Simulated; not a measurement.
Fe$_{3}$Co: geometry relaxation (part 1 of 2)

- system: Fe$_{3}$Co (P4/mmm, 4 atoms in the cell)
- method: DFT LDA, scalar-relativistic, plane waves, PAW, PAW set soft_1, spin-polarised

The structure derives from a Materials Project entry. Figures and captions count atoms from 1; the log counts them from 0 in places.

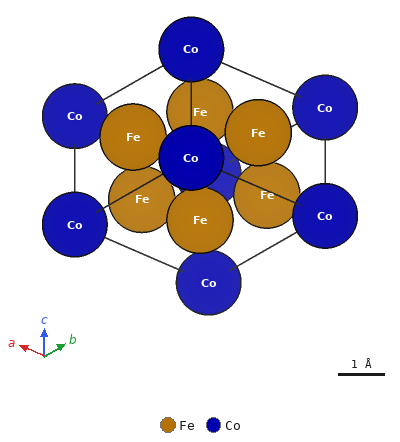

*The structure as given in the input (spheres-only view of the cell of the calculation, seen at an oblique angle).*

### Input file
```yaml
crystal:
  lattice:
    - [3.9120729981, 0.0, 0.0]
    - [0.0, 3.9120729981, 0.0]
    - [0.0, 0.0, 2.7543354937]
  atoms:
    - { symbol: Fe, position: [0.5, 0.5, 0.0], spin: 2.32 }
    - { symbol: Fe, position: [0.5, 0.0, 0.5], spin: 2.65 }
    - { symbol: Fe, position: [0.0, 0.5, 0.5], spin: 2.65 }
    - { symbol: Co, position: [0.0, 0.0, 0.0], spin: 1.9 }
basis:
  ecutwfc: 520.0
kpoints:
  mp_grid: { grid: [12, 12, 16] }
hamiltonian:
  xc: lda
  pseudopotentials: { kind: paw, paw: { folder: soft_1 } }
scf:
  occupations: { method: gaussian, width: 0.1 }
output:
  forces: true
  stress: true
  eigenvalues: true
  populations: true
  write_density: true
  write_potential: true
  elf: true
  volumetric_format: npy
magnetization:
  spin_polarized: true
relax:
  adjacent_minimum: "off"
  f_tol: 0.005
  max_steps: 80
  cell: { stress_tol: 0.05 }
```

Hardware: 4 threads of Intel Xeon @ 2.50GHz (Skylake/Cascade Lake), 32 GiB of memory available, shared host.

Launched with:
```bash
dft run input.yaml --threads 4 --pin off --max-ram 8192MiB --backend cpu --events-out ev --progress --plain --runs-dir out
```

### Log
```
Warning: [file] the record states the generating functional pbe (its physics header spells it `PBE`), which answers neither for hamiltonian.xc's functional nor for the lda family's — results may be inconsistent (PPs are generated against a specific XC)
Warning: [file] the record states the generating functional pbe (its physics header spells it `PBE`), which answers neither for hamiltonian.xc's functional nor for the lda family's — results may be inconsistent (PPs are generated against a specific XC)
Engine: dft, x86_64-unknown-linux-gnu
Pseudopotentials: kind: paw
Pseudopotential: Fe, paw, valence charge 16, recommended cutoff 420 eV (normal), [file]
Pseudopotential: Co, paw, valence charge 17, recommended cutoff 420 eV (normal), [file]
Functional definition: SPW92
  exchange = slater_x
  correlation = pw_c
Crystal: 4 atoms, lattice volume = 42.153 Å³
Basis set: ecut = 520 eV, 1139 PW (Γ)
Bands: 45, of which v1, the nominal top of the filled ones, is band 33 counted from 1 (32 counted from 0)
Symmetry: 16 space group operations
Space group: P4/mmm (ITA 123), of the structure as read, at distance tolerance 3.5e-5 Å
Magnetic group: BNS 123.339 (UNI 999), of the structure as read, at distance tolerance 3.5e-5 Å
k-points: 252 of 2304
Non-local potential: Fe, projectors of the file, l = 0: 3, l = 1: 2, l = 2: 3, l = 3: 1
Non-local potential: Co, projectors of the file, l = 0: 3, l = 1: 2, l = 2: 3, l = 3: 1
PAW form: soft (Blöchl's): semilocal exchange-correlation on the pseudo side does not see the compensation charge
PAW frozen core: Fe, regenerated for the run's functional, and the local potential with it (the file was generated under x = pbe(κ = 0.804, μ = 0.2195149727645171), c = pbe(β = 0.06672455060314922))
PAW frozen core: Co, regenerated for the run's functional, and the local potential with it (the file was generated under x = pbe(κ = 0.804, μ = 0.2195149727645171), c = pbe(β = 0.06672455060314922))
PAW one-centre angular grid: Fe, 590 points (default); XC on 64 Gauss nodes
PAW one-centre angular grid: Co, 590 points (default); XC on 64 Gauss nodes
Initial density: superposition of atomic densities (chi_scale 0.1, normalization cell)
Starting moments: Σ|m| = 9.52 μB on 4 of 4 sites
Initial wavefunctions: pseudopotential atomic-orbital guess
Functional: x = slater, c = lda
SCF iter   1: F=—  HF=-18322.089187 eV  |F-HF|=—  |Δ(HF+E_count)|=         —  Δρ=8.92e-2 (↑6.30e-2 ↓8.92e-2)  dr2=5.98e0  dr2_m=2.71e-1  M=8.670 μB ∫|m|=8.742 μB  β_m=0.30  ethr=3.10e-3  ⟨swp⟩=5.5  Hψ=72830  notcnv=0  defer=213
Mixer restart at iter 1: flushing history
preconditioner: auto → Kerker (q_TF=auto, 2.933 Å⁻¹)  [metal: Δε(μ)=0.001 eV  Ē_g=8.505 eV  σ=0.100 eV  W_gap=0.00  n_scr=18 (ndim 8)  ℏωp=32.9 eV  f_vac=0.000  D(μ)=3.28/eV (n_scr^D=38)]
spin=Collinear: Kerker preconditioning applied to the charge; magnetization (m = ρ↑ − ρ↓) channel mixes plain (no charge-response kernel on spin).
SCF iter   2: F=—  HF=-18319.857534 eV  |F-HF|=—  |Δ(HF+E_count)|=    2.23e0  Δρ=4.28e-2 (↑1.73e-2 ↓4.28e-2)  dr2=6.70e-1  dr2_m=2.02e-1  M=8.790 μB ∫|m|=8.904 μB  β_m=0.37  ethr=3.10e-3  ⟨swp⟩=3.0  Hψ=41652  notcnv=0  defer=1875
SCF iter   3: F=—  HF=-18321.038614 eV  |F-HF|=—  |Δ(HF+E_count)|=    1.18e0  Δρ=1.78e-2 (↑1.78e-2 ↓1.61e-2)  dr2=3.94e-2  dr2_m=8.44e-2  M=8.785 μB ∫|m|=8.951 μB  β_m=0.58  ethr=1.03e-3  ⟨swp⟩=2.3  Hψ=29738  notcnv=0  defer=1882
SCF iter   4: F=—  HF=-18322.324811 eV  |F-HF|=—  |Δ(HF+E_count)|=         —  Δρ=1.58e-2 (↑1.58e-2 ↓1.56e-2)  dr2=2.12e-1  dr2_m=1.33e-2  M=8.723 μB ∫|m|=8.934 μB  β_m=0.58  ethr=6.06e-5  ⟨swp⟩=2.9  Hψ=45239  notcnv=0  defer=1888
Mixer restart at iter 4: flushing history
SCF iter   5: F=—  HF=-18322.530780 eV  |F-HF|=—  |Δ(HF+E_count)|=   2.06e-1  Δρ=8.08e-3 (↑8.08e-3 ↓4.81e-3)  dr2=4.79e-2  dr2_m=1.83e-3  M=8.696 μB ∫|m|=8.918 μB  β_m=0.55  ethr=6.06e-5  ⟨swp⟩=2.9  Hψ=48197  notcnv=0  defer=1890
SCF iter   6: F=—  HF=-18322.553374 eV  |F-HF|=—  |Δ(HF+E_count)|=   2.26e-2  Δρ=6.08e-3 (↑5.31e-3 ↓6.08e-3)  dr2=3.56e-2  dr2_m=8.55e-4  M=8.689 μB ∫|m|=8.915 μB  β_m=0.65  ethr=6.06e-5  ⟨swp⟩=2.3  Hψ=45887  notcnv=0  defer=1901
SCF iter   7: F=—  HF=-18322.569634 eV  |F-HF|=—  |Δ(HF+E_count)|=   1.63e-2  Δρ=2.36e-3 (↑2.36e-3 ↓1.44e-3)  dr2=4.43e-3  dr2_m=2.51e-4  M=8.685 μB ∫|m|=8.915 μB  β_m=0.63  ethr=5.47e-5  ⟨swp⟩=2.0  Hψ=33810  notcnv=0  defer=1901
SCF iter   8: F=—  HF=-18322.570751 eV  |F-HF|=—  |Δ(HF+E_count)|=   1.12e-3  Δρ=1.76e-3 (↑1.76e-3 ↓1.26e-3)  dr2=1.40e-3  dr2_m=2.41e-4  M=8.664 μB ∫|m|=8.895 μB  β_m=0.65  ethr=6.81e-6  ⟨swp⟩=2.1  Hψ=37178  notcnv=0  defer=1901
SCF iter   9: F=—  HF=-18322.570477 eV  |F-HF|=—  |Δ(HF+E_count)|=   2.75e-4  Δρ=5.09e-4 (↑5.09e-4 ↓4.42e-4)  dr2=1.13e-4  dr2_m=3.52e-5  M=8.670 μB ∫|m|=8.902 μB  β_m=0.71  ethr=2.16e-6  ⟨swp⟩=2.1  Hψ=29772  notcnv=0  defer=1901
SCF iter  10: F=—  HF=-18322.570516 eV  |F-HF|=—  |Δ(HF+E_count)|=   3.93e-5  Δρ=2.92e-4 (↑2.26e-4 ↓2.92e-4)  dr2=9.35e-5  dr2_m=1.79e-6  M=8.670 μB ∫|m|=8.902 μB  β_m=0.60  ethr=1.74e-7  ⟨swp⟩=2.0  Hψ=34782  notcnv=0  defer=1901
SCF iter  11: F=—  HF=-18322.570501 eV  |F-HF|=—  |Δ(HF+E_count)|=   1.47e-5  Δρ=1.04e-4 (↑5.69e-5 ↓1.04e-4)  dr2=7.19e-6  dr2_m=4.84e-7  M=8.669 μB ∫|m|=8.901 μB  β_m=0.80  ethr=1.44e-7  ⟨swp⟩=2.0  Hψ=29479  notcnv=0  defer=1901
SCF iter  12: F=—  HF=-18322.570505 eV  |F-HF|=—  |Δ(HF+E_count)|=   3.22e-6  Δρ=8.22e-5 (↑4.20e-5 ↓8.22e-5)  dr2=4.91e-6  dr2_m=3.03e-7  M=8.669 μB ∫|m|=8.901 μB  β_m=0.90  ethr=1.11e-8  ⟨swp⟩=1.6  Hψ=27751  notcnv=0  defer=1901
SCF iter  13: F=—  HF=-18322.570504 eV  |F-HF|=—  |Δ(HF+E_count)|=   4.51e-8  Δρ=4.48e-5 (↑1.99e-5 ↓4.48e-5)  dr2=1.06e-6  dr2_m=1.14e-7  M=8.669 μB ∫|m|=8.901 μB  β_m=0.95  ethr=7.56e-9  ⟨swp⟩=2.1  Hψ=30574  notcnv=0  defer=1901
SCF iter  14: F=—  HF=-18322.570505 eV  |F-HF|=—  |Δ(HF+E_count)|=   1.22e-7  Δρ=1.76e-5 (↑8.25e-6 ↓1.76e-5)  dr2=1.61e-7  dr2_m=1.87e-8  M=8.669 μB ∫|m|=8.901 μB  β_m=0.98  ethr=1.63e-9  ⟨swp⟩=1.5  Hψ=24238  notcnv=0  defer=1901
SCF iter  15: F=—  HF=-18322.570505 eV  |F-HF|=—  |Δ(HF+E_count)|=   1.12e-8  Δρ=2.17e-6 (↑1.83e-6 ↓2.17e-6)  dr2=5.49e-9  dr2_m=4.09e-11  M=8.669 μB ∫|m|=8.901 μB  β_m=0.98  ethr=2.48e-10  ⟨swp⟩=2.0  Hψ=27948  notcnv=0  defer=1901
SCF iter  16: F=-18322.570505 eV  HF=-18322.570505 eV  |F-HF|=1.24e-8  |Δ(HF+E_count)|=   2.04e-9  Δρ=3.60e-6 (↑1.74e-6 ↓3.60e-6)  dr2=1.29e-8  dr2_m=4.65e-10  M=8.669 μB ∫|m|=8.901 μB  ethr=8.45e-12  ⟨swp⟩=10.1  Hψ=139570  notcnv=0
SCF 1 converged in 16 iterations: F = -18322.570505 eV  dr2 = 1.29e-8
  greatest PAW one-centre occupation: 1.002 electrons in one spin orbital (limit 2), on the Co atom at site 3 (counted from 0), in its partial waves of l = 1
relax step   1: F+E_penalty+E_count = -18322.57050462 eV  Δ(F+E_penalty+E_count) = +0.000e0 eV  max|allowed force component| = 1.593e-28 eV/Å  Δτ_max = 0.0000 Å  P = +0.246 GPa  Ω = 42.153 Å³  (16 SCF iters, dr2 threshold 1.00e-7 eV, accepted)
Crystal: 4 atoms, lattice volume = 42.177 Å³
Initial density: handed on by an earlier stage of this run
Starting moments: Σ|m| = 9.52 μB on 4 of 4 sites; this step starts from the density that it was given
Initial wavefunctions: those handed on with the density
iter 1 solved again at ethr=1.94e-8 eV; its pass at ethr=3.10e-3 eV (dr2=1.26e-5 eV) is discarded
SCF iter   1: F=—  HF=-18322.570532 eV  |F-HF|=—  |Δ(HF+E_count)|=         —  Δρ=2.23e-4 (↑2.23e-4 ↓6.65e-5)  dr2=1.38e-5  dr2_m=6.04e-6  M=8.672 μB ∫|m|=8.904 μB  β_m=0.65  ethr=1.94e-8  ⟨swp⟩=2.1  Hψ=90990  notcnv=0
preconditioner: auto → none  [metal: Δε(μ)=0.004 eV  Ē_g=8.625 eV  σ=0.100 eV  W_gap=0.02  n_scr=4 (ndim 8)  ℏωp=32.8 eV  f_vac=0.000  D(μ)=2.73/eV (n_scr^D=30)]
SCF iter   2: F=—  HF=-18322.570531 eV  |F-HF|=—  |Δ(HF+E_count)|=   4.67e-7  Δρ=1.72e-4 (↑1.72e-4 ↓1.02e-4)  dr2=1.82e-5  dr2_m=6.10e-7  M=8.671 μB ∫|m|=8.902 μB  β_m=0.33  ethr=1.94e-8  ⟨swp⟩=2.0  Hψ=38703  notcnv=0
SCF iter   3: F=—  HF=-18322.570526 eV  |F-HF|=—  |Δ(HF+E_count)|=   5.21e-6  Δρ=3.99e-5 (↑3.06e-5 ↓3.99e-5)  dr2=4.94e-8  dr2_m=4.46e-7  M=8.672 μB ∫|m|=8.903 μB  β_m=0.56  ethr=1.94e-8  ⟨swp⟩=2.4  Hψ=35075  notcnv=0
SCF iter   4: F=—  HF=-18322.570529 eV  |F-HF|=—  |Δ(HF+E_count)|=   2.60e-6  Δρ=1.67e-5 (↑1.29e-5 ↓1.67e-5)  dr2=2.12e-7  dr2_m=1.54e-8  M=8.672 μB ∫|m|=8.904 μB  β_m=0.73  ethr=7.60e-11  ⟨swp⟩=2.4  Hψ=40925  notcnv=0
SCF iter   5: F=—  HF=-18322.570529 eV  |F-HF|=—  |Δ(HF+E_count)|=   6.94e-7  Δρ=2.32e-5 (↑2.32e-5 ↓1.13e-5)  dr2=3.81e-7  dr2_m=1.55e-8  M=8.672 μB ∫|m|=8.904 μB  β_m=0.57  ethr=7.60e-11  ⟨swp⟩=2.2  Hψ=39407  notcnv=0
SCF iter   6: F=—  HF=-18322.570529 eV  |F-HF|=—  |Δ(HF+E_count)|=   1.28e-7  Δρ=3.22e-6 (↑8.21e-7 ↓3.22e-6)  dr2=4.40e-9  dr2_m=7.87e-10  M=8.672 μB ∫|m|=8.904 μB  β_m=0.58  ethr=7.60e-11  ⟨swp⟩=2.0  Hψ=39297  notcnv=0
SCF iter   7: F=-18322.570529 eV  HF=-18322.570529 eV  |F-HF|=6.66e-8  |Δ(HF+E_count)|=   2.59e-8  Δρ=6.39e-6 (↑6.39e-6 ↓5.82e-6)  dr2=6.62e-8  dr2_m=4.42e-10  M=8.672 μB ∫|m|=8.904 μB  ethr=6.76e-12  ⟨swp⟩=5.0  Hψ=125691  notcnv=0
SCF 2 converged in 7 iterations: F = -18322.570529 eV  dr2 = 6.62e-8
relax step   2: F+E_penalty+E_count = -18322.57052933 eV  Δ(F+E_penalty+E_count) = -2.471e-5 eV  max|allowed force component| = 1.558e-29 eV/Å  Δτ_max = 0.0000 Å  P = +0.109 GPa  Ω = 42.177 Å³  energy of the carried Pulay correction = -3.720e-6 eV  (7 SCF iters, dr2 threshold 2.22e-7 eV, accepted)
Crystal: 4 atoms, lattice volume = 42.196 Å³
iter 1 solved again at ethr=1.20e-8 eV; its pass at ethr=3.10e-3 eV (dr2=7.80e-6 eV) is discarded
SCF iter   1: F=—  HF=-18322.570535 eV  |F-HF|=—  |Δ(HF+E_count)|=         —  Δρ=1.76e-4 (↑1.76e-4 ↓5.21e-5)  dr2=8.57e-6  dr2_m=3.75e-6  M=8.674 μB ∫|m|=8.907 μB  β_m=0.65  ethr=1.20e-8  ⟨swp⟩=2.1  Hψ=91048  notcnv=0
preconditioner: auto → none  [metal: Δε(μ)=0.004 eV  Ē_g=8.621 eV  σ=0.100 eV  W_gap=0.02  n_scr=4 (ndim 8)  ℏωp=32.8 eV  f_vac=0.000  D(μ)=2.73/eV (n_scr^D=30)]
SCF iter   2: F=—  HF=-18322.570534 eV  |F-HF|=—  |Δ(HF+E_count)|=   2.09e-7  Δρ=1.35e-4 (↑1.35e-4 ↓8.15e-5)  dr2=1.13e-5  dr2_m=3.69e-7  M=8.673 μB ∫|m|=8.905 μB  β_m=0.33  ethr=1.20e-8  ⟨swp⟩=2.0  Hψ=38709  notcnv=0
SCF iter   3: F=—  HF=-18322.570531 eV  |F-HF|=—  |Δ(HF+E_count)|=   3.21e-6  Δρ=3.17e-5 (↑2.41e-5 ↓3.17e-5)  dr2=3.12e-8  dr2_m=2.81e-7  M=8.674 μB ∫|m|=8.906 μB  β_m=0.56  ethr=1.20e-8  ⟨swp⟩=2.3  Hψ=35000  notcnv=0
SCF iter   4: F=—  HF=-18322.570533 eV  |F-HF|=—  |Δ(HF+E_count)|=   1.75e-6  Δρ=1.38e-5 (↑1.05e-5 ↓1.38e-5)  dr2=1.42e-7  dr2_m=1.03e-8  M=8.674 μB ∫|m|=8.906 μB  β_m=0.73  ethr=4.80e-11  ⟨swp⟩=2.5  Hψ=41171  notcnv=0
SCF iter   5: F=—  HF=-18322.570533 eV  |F-HF|=—  |Δ(HF+E_count)|=   4.63e-7  Δρ=1.88e-5 (↑1.88e-5 ↓8.92e-6)  dr2=2.45e-7  dr2_m=1.10e-8  M=8.674 μB ∫|m|=8.906 μB  β_m=0.57  ethr=4.80e-11  ⟨swp⟩=2.2  Hψ=39504  notcnv=0
SCF iter   6: F=—  HF=-18322.570533 eV  |F-HF|=—  |Δ(HF+E_count)|=   8.61e-8  Δρ=2.60e-6 (↑7.28e-7 ↓2.60e-6)  dr2=2.97e-9  dr2_m=5.22e-10  M=8.674 μB ∫|m|=8.906 μB  β_m=0.58  ethr=4.80e-11  ⟨swp⟩=2.0  Hψ=39300  notcnv=0
SCF iter   7: F=-18322.570533 eV  HF=-18322.570533 eV  |F-HF|=3.50e-8  |Δ(HF+E_count)|=   1.60e-8  Δρ=4.81e-6 (↑4.81e-6 ↓4.14e-6)  dr2=3.47e-8  dr2_m=3.93e-10  M=8.674 μB ∫|m|=8.906 μB  ethr=4.57e-12  ⟨swp⟩=4.9  Hψ=122378  notcnv=0
SCF 3 converged in 7 iterations: F = -18322.570533 eV  dr2 = 3.47e-8
relax step   3: F+E_penalty+E_count = -18322.57053343 eV  Δ(F+E_penalty+E_count) = -4.102e-6 eV  max|allowed force component| = 1.282e-29 eV/Å  Δτ_max = 0.0000 Å  P = +0.000 GPa  Ω = 42.196 Å³  energy of the carried Pulay correction = -6.660e-6 eV  (7 SCF iters, dr2 threshold 4.37e-8 eV, accepted)
Initial wavefunctions: pseudopotential atomic-orbital guess (no wavefunctions were taken with the density)
iter 1 solved again at ethr=1.33e-8 eV; its pass at ethr=3.10e-3 eV (dr2=8.65e-6 eV) is discarded
SCF iter   1: F=—  HF=-18322.570530 eV  |F-HF|=—  |Δ(HF+E_count)|=         —  Δρ=5.71e-5 (↑5.71e-5 ↓3.71e-5)  dr2=6.35e-8  dr2_m=3.97e-8  M=8.674 μB ∫|m|=8.906 μB  β_m=0.65  ethr=1.33e-8  ⟨swp⟩=3.7  Hψ=145096  notcnv=0
preconditioner: auto → none  [metal: Δε(μ)=0.005 eV  Ē_g=8.621 eV  σ=0.100 eV  W_gap=0.03  n_scr=4 (ndim 8)  ℏωp=32.8 eV  f_vac=0.000  D(μ)=2.73/eV (n_scr^D=30)]
SCF iter   2: F=—  HF=-18322.570539 eV  |F-HF|=—  |Δ(HF+E_count)|=   8.99e-6  Δρ=2.01e-5 (↑2.01e-5 ↓1.31e-5)  dr2=1.09e-8  dr2_m=4.84e-9  M=8.674 μB ∫|m|=8.906 μB  β_m=0.62  ethr=9.78e-11  ⟨swp⟩=2.1  Hψ=36476  notcnv=0
SCF iter   3: F=—  HF=-18322.570539 eV  |F-HF|=—  |Δ(HF+E_count)|=   1.74e-7  Δρ=5.52e-6 (↑5.52e-6 ↓2.02e-6)  dr2=1.15e-8  dr2_m=1.67e-9  M=8.674 μB ∫|m|=8.906 μB  β_m=0.46  ethr=1.68e-11  ⟨swp⟩=2.0  Hψ=36584  notcnv=0
SCF iter   4: F=—  HF=-18322.570539 eV  |F-HF|=—  |Δ(HF+E_count)|=   1.20e-9  Δρ=4.98e-7 (↑3.03e-7 ↓4.98e-7)  dr2=5.70e-11  dr2_m=5.00e-11  M=8.674 μB ∫|m|=8.906 μB  β_m=0.64  ethr=1.68e-11  ⟨swp⟩=2.2  Hψ=32117  notcnv=0
SCF iter   5: F=—  HF=-18322.570539 eV  |F-HF|=—  |Δ(HF+E_count)|=  3.86e-10  Δρ=4.53e-7 (↑4.53e-7 ↓3.55e-7)  dr2=9.40e-11  dr2_m=3.90e-11  M=8.674 μB ∫|m|=8.906 μB  β_m=0.64  ethr=1.00e-12  ⟨swp⟩=1.3  Hψ=23090  notcnv=0
SCF iter   6: F=—  HF=-18322.570539 eV  |F-HF|=—  |Δ(HF+E_count)|=  3.38e-10  Δρ=2.49e-7 (↑2.49e-7 ↓1.87e-7)  dr2=3.74e-11  dr2_m=4.98e-12  M=8.674 μB ∫|m|=8.906 μB  β_m=0.59  ethr=1.00e-12  ⟨swp⟩=2.0  Hψ=30492  notcnv=0
SCF iter   7: F=—  HF=-18322.570539 eV  |F-HF|=—  |Δ(HF+E_count)|=    0.00e0  Δρ=1.67e-7 (↑1.67e-7 ↓2.65e-8)  dr2=8.37e-12  dr2_m=2.87e-12  M=8.674 μB ∫|m|=8.906 μB  β_m=0.52  ethr=1.00e-12  ⟨swp⟩=1.0  Hψ=22680  notcnv=0
SCF iter   8: F=—  HF=-18322.570539 eV  |F-HF|=—  |Δ(HF+E_count)|=    0.00e0  Δρ=5.12e-8 (↑3.19e-8 ↓5.12e-8)  dr2=9.24e-13  dr2_m=3.80e-13  M=8.674 μB ∫|m|=8.906 μB  β_m=0.58  ethr=1.00e-12  ⟨swp⟩=1.0  Hψ=22680  notcnv=0
SCF iter   9: F=-18322.570539 eV  HF=-18322.570539 eV  |F-HF|=2.18e-11  |Δ(HF+E_count)|=    0.00e0  Δρ=2.18e-7 (↑4.51e-8 ↓2.18e-7)  dr2=2.79e-11  dr2_m=3.07e-12  M=8.674 μB ∫|m|=8.906 μB  ethr=1.00e-12  ⟨swp⟩=3.4  Hψ=82492  notcnv=0
SCF 4 converged in 9 iterations: F = -18322.570539 eV  dr2 = 2.79e-11
relax step   4: F+E_penalty+E_count = -18322.57053926 eV  Δ(F+E_penalty+E_count) = -5.826e-6 eV  max|allowed force component| = 2.939e-29 eV/Å  Δτ_max = 0.0000 Å  P = +0.001 GPa  Ω = 42.196 Å³  stress off target by 1.44e-3 GPa  SCF on the basis re-selected at this cell (its energy is not comparable with the rows above)  (9 SCF iters)
```

Time and hardware: the LDA cell relaxation behind this (4 atoms in its input) took 1.8 min on 4 threads of Intel Xeon Platinum 8259CL (Skylake/Cascade Lake). The machine was shared with other jobs. The program was a development build.
